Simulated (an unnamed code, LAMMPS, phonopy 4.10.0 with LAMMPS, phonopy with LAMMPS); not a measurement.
# WS2 (Tungstenite): what fitted potentials make of the phonons, part 2 of 3

Aim: how well do published interatomic potentials give the phonons of WS2 (Tungstenite)?

unnamed code; DFT LDA, scalar-relativistic, plane waves, PAW (first level; the others are named where they enter).

So far. Step 2 (A first look): A gap of 0.97 eV opens on this mesh, so the crystal is taken as an insulator; the start stands at -5.6 GPa. Step 4 (Tight relaxation): The pressure is down to 0.003 GPa, small enough for phonons. The relaxed cell has a = 3.127, c = 12.161 Å (conventional setting).

The database entry behind the starting cell differs from later determinations by our own check (an axis about 1.4 % long against later determinations), so it need not match the best structure at ambient conditions.

## Step 5: Linear response in the unnamed code

Linear response needs no supercell and no finite shift, so it serves as the reference. The field response is left out, so that neither side holds an LO-TO term.

input.yaml reads:

```yaml
crystal:
  lattice:
    - [3.1267922652, 0.0, 0.0]
    - [-1.5633961326, 2.707881534, 0.0]
    - [0.0, 0.0, 12.1613379138]
  atoms:
    - { symbol: W, position: [0.3333333333, 0.6666666667, 0.25] }
    - { symbol: W, position: [0.6666666667, 0.3333333333, 0.75] }
    - { symbol: S, position: [0.3333333333, 0.6666666667, 0.6215548413] }
    - { symbol: S, position: [0.6666666667, 0.3333333333, 0.1215548413] }
    - { symbol: S, position: [0.3333333333, 0.6666666667, 0.8784451587] }
    - { symbol: S, position: [0.6666666667, 0.3333333333, 0.3784451587] }
kpoints:
  mp_grid: { grid: [12, 12, 2] }
hamiltonian:
  xc: lda
scf:
  occupations: { method: fixed }
output:
  eigenvalues: true
phonons:
  method: dfpt
  qmesh: [4, 4, 1]
  temperatures: { t_max: 1000, t_step: 50 }
  qpath:
    path:
      - [[0.0, 0.0, 0.0], [0.5, 0.0, 0.0], [0.33333333, 0.33333333, 0.0], [0.0, 0.0, 0.0], [0.0, 0.0, 0.5], [0.5, 0.0, 0.5], [0.33333333, 0.33333333, 0.5], [0.0, 0.0, 0.5]]
      - [[0.5, 0.0, 0.5], [0.5, 0.0, 0.0]]
      - [[0.33333333, 0.33333333, 0.5], [0.33333333, 0.33333333, 0.0]]
    npoints: 12
```

Run with:

```
> dft run input.yaml --threads 2 --pin off --max-ram 5120MiB --backend cpu --events-out ev --progress --plain --runs-dir out
```

Numbers of over 12 decimals in the logs are rounded to 6 here.

The log of the run:

```text
[...]
Crystal: 6 atoms, lattice volume = 102.970 Å³
Basis set: ecut = 420 eV, 2009 PW (Γ), exchange–correlation on 48×48×180 points (8 copies of the dense FFT grid, shifted against one another)
Bands: 32, of which v1, the nominal top of the filled ones, is band 26 counted from 1 (25 counted from 0)
Symmetry: 24 space group operations
k-points: 38 of 288
[...]
SCF iter   1: F=—  HF=-23743.405082 eV  |F-HF|=—  |Δ(HF+E_count)|=         —  Δρ=9.95e-3  dr2=1.51e-1  ethr=1.77e-3  ⟨swp⟩=5.0  Hψ=4885  notcnv=0  defer=111
[...]
SCF iter   9: F=-23743.380905 eV  HF=-23743.380905 eV  |F-HF|=3.64e-12  |Δ(HF+E_count)|=  7.64e-11  Δρ=7.98e-8  dr2=8.14e-12  ethr=1.00e-12  ⟨swp⟩=11.6  Hψ=8040  notcnv=0
SCF 1 converged in 9 iterations: F = -23743.380905 eV  dr2 = 8.14e-12
[...]
NSCF: frozen V_eff on 38 k-points
[...]
DFPT response loops at q = (0, 0, 0) (fractional): preconditioner auto → Resta (q_TF=auto, 2.435 Å⁻¹)  ε∞=8.4 (no band partly filled); β = 1.00, the filter's whole step (`scf.mixing.beta` (0.50) is not read by the response loops at its default; to damp them type it under 1.00, their step now; it binds the ground state too); Broyden in place of MSR1
[...]
SCF converged after 9 iterations
Free energy (F): -23743.380905 eV
[...]
Internal energy: -23743.380905 eV  (E = F + TS)
E sigma→0 (E₀):  -23743.380905 eV
Fermi energy:    12.053703 eV
[...]
--- Band table (eV; the first three rows and the last of 38) ---
  k-point 0: bands = [... 22 lower, 9.8069, 10.6046, 10.6496, 12.0537, 14.3641, 14.3641, 14.3739, 14.3739, ... 2 higher]
  k-point 1: bands = [... 22 lower, 9.7768, 9.7768, 11.7195, 11.7195, 14.3559, 14.3559, 14.3559, 14.3559, ... 2 higher]
  k-point 2: bands = [... 22 lower, 9.8147, 10.6740, 10.7744, 11.8122, 14.2498, 14.2576, 14.3099, 14.3140, ... 2 higher]
  k-point 37: bands = [... 22 lower, 8.8891, 8.8891, 11.3057, 11.3057, 13.3251, 13.3251, 14.4966, 14.4966, ... 2 higher]
--- Phonons (Γ-DFPT): 4 representative perturbations + reference (Σ response iterations 12) ---
  ASR residual: 1.505e-5 → 0.000e0 eV/Å²; symmetrization residual: 7.596e-6 eV/Å²
  ASR residual per site (eV/Å²): 1.50e-5 1.50e-5 1.12e-5 1.12e-5 1.12e-5 1.12e-5
  Γ frequencies (cm⁻¹): 0.00 0.00 0.00 28.07 28.07 43.56 297.45 297.45 299.83 299.83 358.08 358.08 358.10 358.10 418.90 422.76 437.77 441.37
--- Phonons (arbitrary-q DFPT): 4 irreducible q on the 4×4×1 mesh ---
  q = [0.0000, 0.0000, 0.0000] (star 1, of the zone-centre solve; hermiticity 4.50e-7, symmetrization 5.22e-14): -0.00 0.00 0.00 28.07 28.07 43.56 297.45 297.45 299.83 299.83 358.08 358.08 358.10 358.10 418.90 422.76 437.77 441.37
  q = [0.0000, 0.2500, 0.0000] (star 6, 6 solved perturbations on 156 of 288 k-point pairs; hermiticity 4.56e-7, symmetrization 1.58e-14): 80.84 83.81 97.69 101.38 143.69 145.99 311.56 313.97 336.31 339.14 351.79 352.38 358.92 360.15 398.69 401.02 412.35 416.38
[...]
q = [0.2500, 0.2500, 0.0000] (star 6, 4 solved perturbations in 888 linear systems a pass and spin channel, the states on 288 of 288 k-point pairs; hermiticity 3.82e-7, symmetrization 4.87e-12): 135.95 140.06 148.32 150.92 170.16 171.63 336.53 339.34 349.60 354.43 355.83 356.32 361.63 361.85 366.33 367.62 402.69 405.05
  sum rule: each row above includes the acoustic sum rule's correction from the zone centre's row sums; it moved no ω² by more than (0.31 cm⁻¹)²
  mesh force constants: q→R imaginary residual 1.78e-18; ASR residual 1.505e-5 → 0.000e0 eV/Å²; symmetrization residual 3.908e-14 eV/Å²
  interpolated dispersion: 111 rows × 18 modes
  density of states and harmonic sums: on the 24×24×5 q-mesh, interpolated from the force constants of a 4×4×1 supercell (no non-analytic term)
  largest difference from the sums on the solved wave vectors: F 4.65e-2 eV, S 6.26e-5 and C_V 1.61e-5 eV/K
  zero-point energy: 0.317839 eV/cell   skipped modes (ω ≤ 0): 3   left out of the sums: 5.79e-5 of the cell's modes: C_V's classical limit lies that fraction below 3 k_B per atom; for a crystal, a wire or a layer, F and S can be off by more, and a phonons.interpolated_qmesh denser along its periods is the remedy for the sampling
```

It took 5.8 min on 2 threads of Arm Neoverse V2, shared host; peak memory 2.1 GiB; 11 min of CPU time.

Numbers from this step:

```yaml
gap_on_the_k_mesh: 0.8434 eV
sum_rule_residual_before_enforcement: 1.50e-5 eV/Å²
lowest_frequency_on_the_path: 0 cm⁻¹
share_of_modes_beyond_3i_cm_minus1_on_the_dense_interpolated_mesh: 0
mean_frequency: 284.9 cm⁻¹
debye_temperature_second_moment: 571 K
logarithmic_mean_frequency: 251.1 cm⁻¹
highest_optical_zone_centre_mode_no_lo_to_term: 441.4 cm⁻¹
lowest_optical_zone_centre_mode: 28.07 cm⁻¹
lowest_mode_on_the_q_mesh_acoustic_ones_at_the_zone_centre_apart: 28.07 cm⁻¹
zero_point_energy_per_atom: 52.97 meV
heat_capacity_at_300_k: 21.02 J/(mol atoms K)
vibrational_entropy_at_300_k: 22.41 J/(mol atoms K)
```

Frequencies (cm⁻¹) at each irreducible wavevector; negative means imaginary. Frequencies by wavevector:

```tsv
q (fractions)	star	mode 1	mode 2	mode 3	mode 4	mode 16	mode 17	mode 18
0 0 0	1	0	0	0	28.07	422.8	437.8	441.4
0 0.25 0	6	80.84	83.81	97.69	101.4	401	412.4	416.4
0 -0.5 0	3	130.9	133.6	141.3	147.2	374.9	410.2	410.5
0.25 0.25 0	6	135.9	140.1	148.3	150.9	367.6	402.7	405.1
```

No LO-TO term; unit eigenvectors of the mass-weighted matrix. Modes at Γ, with each element's share of the kinetic energy:

```tsv
mode	frequency (cm⁻¹)	W %	S %
1	0.0	74	26
2	0.0	74	26
3	0.0	74	26
4	28.1	74	26
5	28.1	74	26
6	43.6	75	25
7	297.5	0	100
8	297.5	0	100
9	299.8	0	100
10	299.8	0	100
11	358.1	26	74
12	358.1	26	74
13	358.1	26	74
14	358.1	26	74
15	418.9	0	100
16	422.8	0	100
17	437.8	26	74
18	441.4	25	75
```

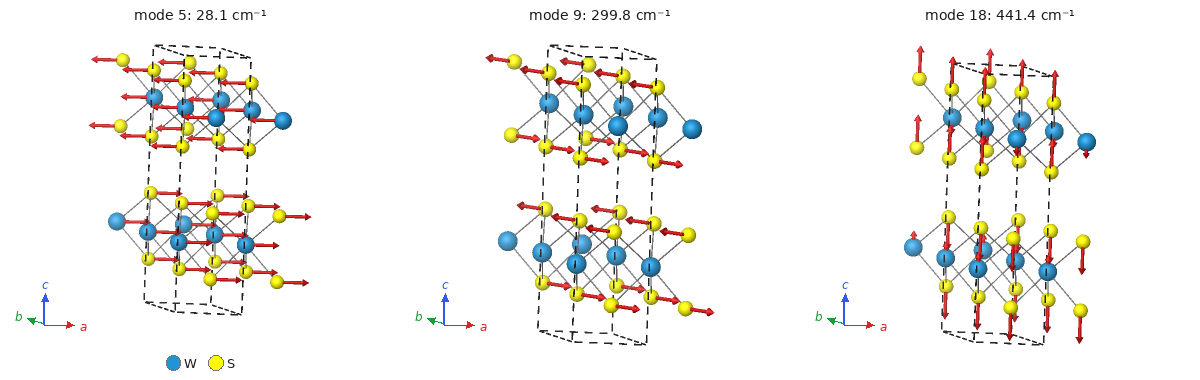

Displacement patterns of modes 5, 9 and 18 at Γ; arrows are exaggerated. 2×3×1 cells are drawn.

The lowest mode on the 4×4×1 mesh, acoustic ones at Γ apart, lies at 28 cm⁻¹.

## Step 6: The level's own cell, LAMMPS modified Stillinger-Weber (dichalcogenides)

A level has its own equilibrium cell, which is sought here. A fitted potential has no electrons, so forces cost next to nothing and the supercell can be larger; its curvature is only as good as its fit.

This step: modified Stillinger-Weber (dichalcogenides) interatomic potential (LAMMPS 22 Jul 2025).

relax.py reads:

```python
import os
import numpy as np
from ase.io import read, write
from ase.calculators.lammpslib import LAMMPSlib
from ase.constraints import FixSymmetry
from ase.optimize import BFGS
from ase.filters import FrechetCellFilter

def calculator(label):
    return LAMMPSlib(lmpcmds=['pair_style sw/mod maxdelcs 0.25 0.35', 'pair_coeff * * tmd.sw.mod W S'],
                     atom_types={'W': 1, 'S': 2}, lammps_header=['units metal', 'atom_style atomic', 'atom_modify map array sort 0 0'], log_file=label + '.lammps', keep_alive=True)

atoms = read('POSCAR')
atoms.set_constraint(FixSymmetry(atoms, symprec=1e-3))
atoms.calc = calculator('relax')
opt = BFGS(FrechetCellFilter(atoms), trajectory='relax.traj')
if not opt.run(fmax=0.002, steps=80):
    raise RuntimeError('relaxation not converged')
print('cell', atoms.cell.cellpar().round(4), 'volume per atom', round(atoms.get_volume() / len(atoms), 4))
```

POSCAR reads:

```
W  S 
 1.0000000000000000
     3.1267922651885169    0.0000000000000000    0.0000000000000000
    -1.5633961325942585    2.7078815340099451    0.0000000000000000
     0.0000000000000000    0.0000000000000000   12.1613379138000006
 W   S  
   2   4
Direct
  0.3333333333333333  0.6666666666666665  0.2500000000000000
  0.6666666666666665  0.3333333333333333  0.7500000000000001
  0.3333333333333333  0.6666666666666665  0.6215548413000000
  0.6666666666666665  0.3333333333333333  0.1215548413000000
  0.3333333333333333  0.6666666666666665  0.8784451586999998
  0.6666666666666665  0.3333333333333333  0.3784451587000001
```

Run with:

```
> python relax.py
```

The log of the run:

```text
[clock times left out]
Step          Energy          fmax
BFGS:    0      -11.417299        0.057829
BFGS:    1      -11.417477        0.031240
BFGS:    2      -11.417556        0.009796
BFGS:    3      -11.417559        0.009077
BFGS:    4      -11.417577        0.002125
BFGS:    5      -11.417577        0.000495
cell [  3.1282   3.1282  12.165   90.      90.     120.    ] volume per atom 17.1823
```

No atom moved by 0.005 Å in the relaxation.

Worked out from the results:

| Property | Result |
| --- | --- |
| volume per atom | 17.18 Å³ |

Its volume is 0.1 % above that of the first level.

## Step 7: Forces on displaced supercells, LAMMPS modified Stillinger-Weber (dichalcogenides) (own cell)

Moving one atom of a 4×4×1 supercell by 0.02 Å and reading all forces gives a row of force constants; symmetry keeps the number of cells small.

forces.py reads:

```python
import os
import numpy as np
from ase.io import read, write
from ase.calculators.lammpslib import LAMMPSlib
from glob import glob

def calculator(label):
    return LAMMPSlib(lmpcmds=['pair_style sw/mod maxdelcs 0.25 0.35', 'pair_coeff * * tmd.sw.mod W S'],
                     atom_types={'W': 1, 'S': 2}, lammps_header=['units metal', 'atom_style atomic', 'atom_modify map array sort 0 0'], log_file=label + '.lammps', keep_alive=True)

forces = []
for name in sorted(glob('POSCAR-*')):
    atoms = read(name, format='vasp')
    atoms.calc = calculator(name.replace('POSCAR', 'disp'))
    forces.append(atoms.get_forces())
    print(name, 'energy', round(atoms.get_potential_energy(), 6), 'eV  largest force', round(float(abs(forces[-1]).max()), 5), 'eV/A', flush=True)
np.save('forces.npy', np.array(forces))
```

POSCAR reads:

```
W  S 
 1.0000000000000000
     3.1282075711835535    0.0000000000000000    0.0000000000000000
    -1.5641037855917772    2.7091072249557744    0.0000000000000000
     0.0000000000000000    0.0000000000000000   12.1649783000000031
 W   S  
   2   4
Direct
  0.3333333333333333  0.6666666666666666  0.2500000000000000
  0.6666666666666666  0.3333333333333333  0.7500000000000001
  0.3333333333333333  0.6666666666666666  0.6214131000000002
  0.6666666666666666  0.3333333333333333  0.1214131000000000
  0.3333333333333333  0.6666666666666666  0.8785869000000001
  0.6666666666666666  0.3333333333333333  0.3785869000000000
```

displace.py reads:

```python
import phonopy
from phonopy.interface.calculator import read_crystal_structure, write_supercells_with_displacements

cell, info = read_crystal_structure('POSCAR', interface_mode='vasp')
ph = phonopy.Phonopy(cell, supercell_matrix=[4, 4, 1], primitive_matrix='P')
ph.generate_displacements(distance=0.02)
write_supercells_with_displacements('vasp', ph.supercell, ph.supercells_with_displacements)
ph.save('phonopy_disp.yaml')
print(len(ph.supercells_with_displacements), 'displaced supercells of', len(ph.supercell), 'atoms')
```

Run with:

```
> python displace.py
> python forces.py
```

The log of the run:

```text
POSCAR-001 energy -182.67512 eV  largest force 0.51422 eV/A
POSCAR-002 energy -182.678027 eV  largest force 0.28974 eV/A
POSCAR-003 energy -182.678085 eV  largest force 0.27885 eV/A
```

The largest force components lie between 0.28 and 0.51 eV/Å.

## Step 8: Force constants by phonopy, LAMMPS modified Stillinger-Weber (dichalcogenides) (own cell)

Forces over shifts give the constants, symmetry fills in the rest, and the drift of the forces is removed so that the acoustic modes vanish at Γ. Only wavevectors that fit the supercell are exact.

phonons.py reads:

```python
import numpy as np
import phonopy

ph = phonopy.load('phonopy_disp.yaml', produce_fc=False, is_nac=False)
f = np.load('forces.npy')
ph.forces = f - f.mean(axis=1, keepdims=True)
ph.produce_force_constants()
ph.symmetrize_force_constants()
ph.run_mesh([4, 4, 1], is_gamma_center=True)
for q, w, x in zip(ph.mesh.qpoints, ph.mesh.weights, ph.mesh.frequencies):
    print('q', np.round(q, 4), 'weight', w, 'THz', np.round(x, 3))
ph.run_mesh([15, 15, 15], is_gamma_center=True)
ph.run_thermal_properties(temperatures=[100, 300], cutoff_frequency=0.05)
for t, F, S, C in zip(*ph.thermal_properties.thermal_properties):
    print(f'T {t:.0f} K  F {F:.3f} kJ/mol  S {S:.3f} J/K/mol  Cv {C:.3f} J/K/mol')
```

Run with:

```
> python phonons.py
```

The log of the run:

```text
q [0. 0. 0.] weight 1 THz [-0.    -0.    -0.     0.     0.     0.     8.301  8.301  8.301  8.301
 10.495 10.495 10.496 10.496 13.838 13.838 14.579 14.579]
q [0.25 0.   0.  ] weight 6 THz [ 2.513  2.513  2.745  2.745  4.283  4.283  8.449  8.449  9.598  9.598
 10.289 10.289 10.349 10.349 13.5   13.5   13.576 13.576]
q [-0.5  0.   0. ] weight 3 THz [ 3.983  3.983  5.243  5.243  5.942  5.942  8.594  8.594 10.038 10.038
 10.194 10.194 10.608 10.608 12.186 12.186 13.039 13.039]
q [0.25 0.25 0.  ] weight 6 THz [ 4.683  4.683  4.728  4.728  5.465  5.465  9.107  9.107  9.732  9.732
 10.274 10.274 10.793 10.793 11.971 11.971 13.08  13.08 ]
T 100 K  F 29.645 kJ/mol  S 33.113 J/K/mol  Cv 52.436 J/K/mol
T 300 K  F 12.423 kJ/mol  S 134.386 J/K/mol  Cv 125.597 J/K/mol
```

Worked out from the results:

```yaml
mean_frequency: 287 cm⁻¹
debye_temperature_second_moment: 578 K
logarithmic_mean_frequency: 250.6 cm⁻¹
highest_optical_zone_centre_mode_no_lo_to_term: 486.3 cm⁻¹
lowest_optical_zone_centre_mode: 0 cm⁻¹
lowest_mode_on_the_q_mesh_acoustic_ones_at_the_zone_centre_apart: 0 cm⁻¹
zero_point_energy_per_atom: 53.33 meV
heat_capacity_at_300_k: 20.97 J/(mol atoms K)
vibrational_entropy_at_300_k: 22.56 J/(mol atoms K)
```

No LO-TO term; unit eigenvectors of the mass-weighted matrix. The modes at Γ (shares of kinetic energy by element, %):

```tsv
mode	frequency (cm⁻¹)	W %	S %
1	0.0	74	26
2	0.0	74	26
3	0.0	74	26
4	0.0	74	26
5	0.0	74	26
6	0.0	74	26
7	276.9	0	100
8	276.9	0	100
9	276.9	0	100
10	276.9	0	100
11	350.1	26	74
12	350.1	26	74
13	350.1	26	74
14	350.1	26	74
15	461.6	0	100
16	461.6	0	100
17	486.3	26	74
18	486.3	26	74
```

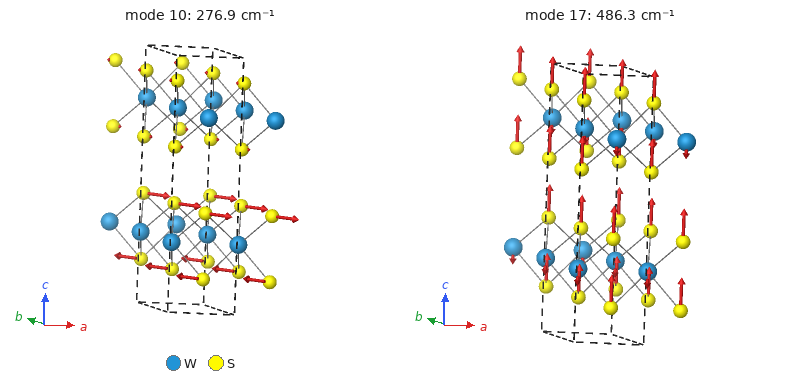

Displacement patterns of modes 10 and 17 at Γ; arrows are exaggerated. 2×3×1 cells are drawn.

Frequencies (cm⁻¹) at each irreducible wavevector; negative means imaginary. Frequencies by wavevector:

```tsv
q (fractions)	star	mode 1	mode 2	mode 3	mode 4	mode 16	mode 17	mode 18
0 0 0	1	0	0	0	0	461.6	486.3	486.3
0.25 0 0	6	83.82	83.82	91.55	91.55	450.3	452.8	452.8
-0.5 0 0	3	132.9	132.9	174.9	174.9	406.5	434.9	434.9
0.25 0.25 0	6	156.2	156.2	157.7	157.7	399.3	436.3	436.3
```

Phonopy, no LO-TO term. Phonon branches along the path, in cm⁻¹:

```tsv
point	branch 1	branch 2	branch 3	branch 4	branch 15	branch 16	branch 17	branch 18
Γ	0	0	0	0	462	462	486	486
M	133	133	175	175	406	406	435	435
K	172	172	175	175	379	379	430	430
Γ	0	0	0	0	462	462	486	486
A	0	0	0	0	462	462	486	486
L	133	133	175	175	406	406	435	435
H	172	172	175	175	379	379	430	430
A	0	0	0	0	462	462	486	486
jump to L	133	133	175	175	406	406	435	435
M	133	133	175	175	406	406	435	435
jump to H	172	172	175	175	379	379	430	430
K	172	172	175	175	379	379	430	430
```

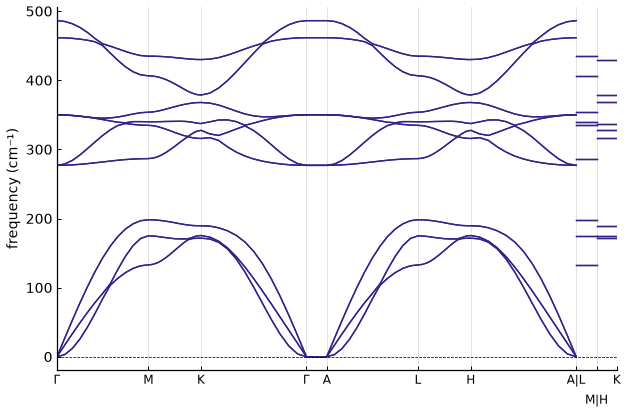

Phonon branches along the path.

The phonon density of states has structure finer than the step of the table below, so its rows give means over 25 cm⁻¹, whole bins alone (the curve runs from -10 to 511 cm⁻¹). Peaks (cm⁻¹: height): S 284.9: 0.0982, 340.5: 0.182, 435.6: 0.0941; W 137.4: 0.0457, 170.2: 0.0656, 189.8: 0.0578, 343.8: 0.0278.

Phonopy on the run's constants, 21x21x5 mesh, Gaussian sigma 3.7 cm-1. The phonon density of states by wavenumber; means over each step; values in 1/cm⁻¹/cell:

```tsv
wavenumber (cm⁻¹)	S	W
25	0.00223	0.00602
50	0.00331	0.00894
75	0.00471	0.0136
100	0.00579	0.0187
125	0.00845	0.0334
150	0.00889	0.0413
175	0.00801	0.0492
200	0.00116	0.0237
225	0	3.6e-7
250	8.4e-7	0
275	0.0399	1.6e-4
300	0.0461	0.00205
325	0.0754	0.00908
350	0.120	0.0169
375	0.0145	8.8e-4
400	0.0251	0.00321
425	0.0424	0.00407
450	0.0616	0.00408
475	0.0110	0.00271
```

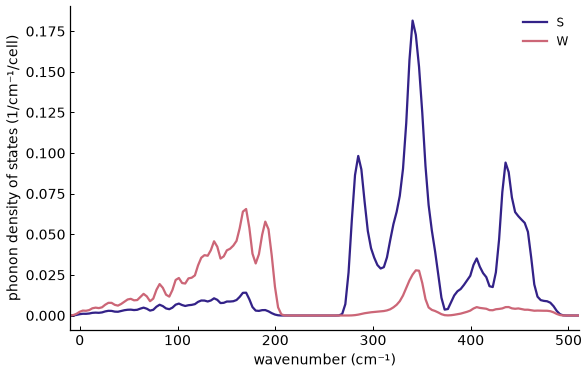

Phonon density of states, plotted against wavenumber.

Harmonic thermodynamic functions per atom, summed by phonopy over a mesh off the zone centre; melting is ignored. Thermodynamic functions:

```tsv
T (K)	F_vib (meV/atom)	S (J/mol-atom/K)	C_V (J/mol-atom/K)
0	53.33	0	0
50	52.99	1.791	3.107
100	51.12	5.644	8.776
200	40.54	14.73	17.37
300	21.06	22.56	20.97
400	-5.7	28.84	22.56
500	-38.33	33.97	23.37
600	-75.83	38.28	23.83
700	-117.5	41.98	24.12
800	-162.7	45.21	24.31
900	-211.1	48.08	24.44
1000	-262.2	50.66	24.53
```

The highest mode goes from 441 cm⁻¹ in the first level to 486 cm⁻¹, in a cell 0.1 % larger. More than three modes vanish at Γ: this model has no forces between some parts of the cell, so their spacing is that of the start.

## Step 9: Side by side: unnamed-code LDA and LAMMPS modified Stillinger-Weber (dichalcogenides) (own cell)

Modes are matched by rank at each shared wavevector, so modes of unlike symmetry can be paired where their order differs.

Numbers from this step:

```yaml
root_mean_square_difference: 25.3 cm⁻¹
largest_difference: 51.63 cm⁻¹
root_mean_square_difference_on_the_path: 23.9 cm⁻¹
largest_difference_on_the_path: 51.6 cm⁻¹
```

The 12 of 69 modes that differ most. Frequencies side by side:

```tsv
q (reciprocal lattice)	mode	unnamed-code LDA (cm⁻¹)	LAMMPS modified Stillinger-Weber (dichalcogenides) (own cell) (cm⁻¹)
0 0 0	6	43.56	0
0 0 0	15	418.9	461.6
0 0 0	16	422.8	461.6
0 0 0	17	437.8	486.3
0 0 0	18	441.4	486.3
0 0.25 0	15	398.7	450.3
0 0.25 0	16	401	450.3
0 0.25 0	17	412.4	452.8
0 0.25 0	18	416.4	452.8
0 -0.5 0	7	322.3	286.7
0 -0.5 0	8	325.1	286.7
0.25 0.25 0	8	339.3	303.8
```

Lines: unnamed-code LDA. The phonon branches at the labelled points (cm⁻¹):

```tsv
point	branch 1	branch 2	branch 3	branch 4	branch 15	branch 16	branch 17	branch 18
Γ	0	0	0	28	419	423	438	441
M	131	134	141	147	373	375	410	410
K	148	148	151	151	362	365	399	399
Γ	0	0	0	28	419	423	438	441
A	20	20	20	20	421	421	440	440
L	132	132	144	144	374	374	410	410
H	147	147	152	152	364	364	399	399
A	20	20	20	20	421	421	440	440
L	132	132	144	144	374	374	410	410
M	131	134	141	147	373	375	410	410
H	147	147	152	152	364	364	399	399
K	148	148	151	151	362	365	399	399
```

The same for LAMMPS modified Stillinger-Weber (dichalcogenides) (own cell):

(Unchanged from step 8.)

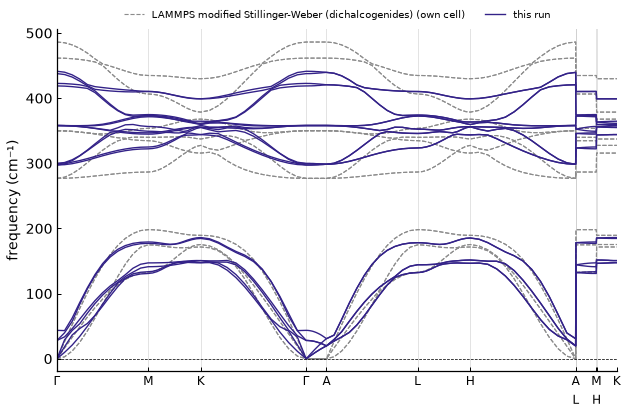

Phonon branches along the path; dashed: LAMMPS modified Stillinger-Weber (dichalcogenides) (own cell).

Differences on the mesh leave out the acoustic modes at Γ and count each listed wavevector once.

The largest difference on the solved modes is 51.6 cm⁻¹, 12 % of the first level's highest frequency, between 399 and 450 cm⁻¹ as paired by rank.

(Continued in part 3 of 3.)

[Host names and launcher messages were left out of these logs when they were recorded.]

[Logs are printed without paths, hosts, clocks, repeated set-up lines and the standing remarks that a program may print on its own settings, such as how far it seeks lower states.]

[Hosts, paths, dates, database ids (printed as entryN), source tags and the programs' standing remarks are cut or masked in the printed files.]
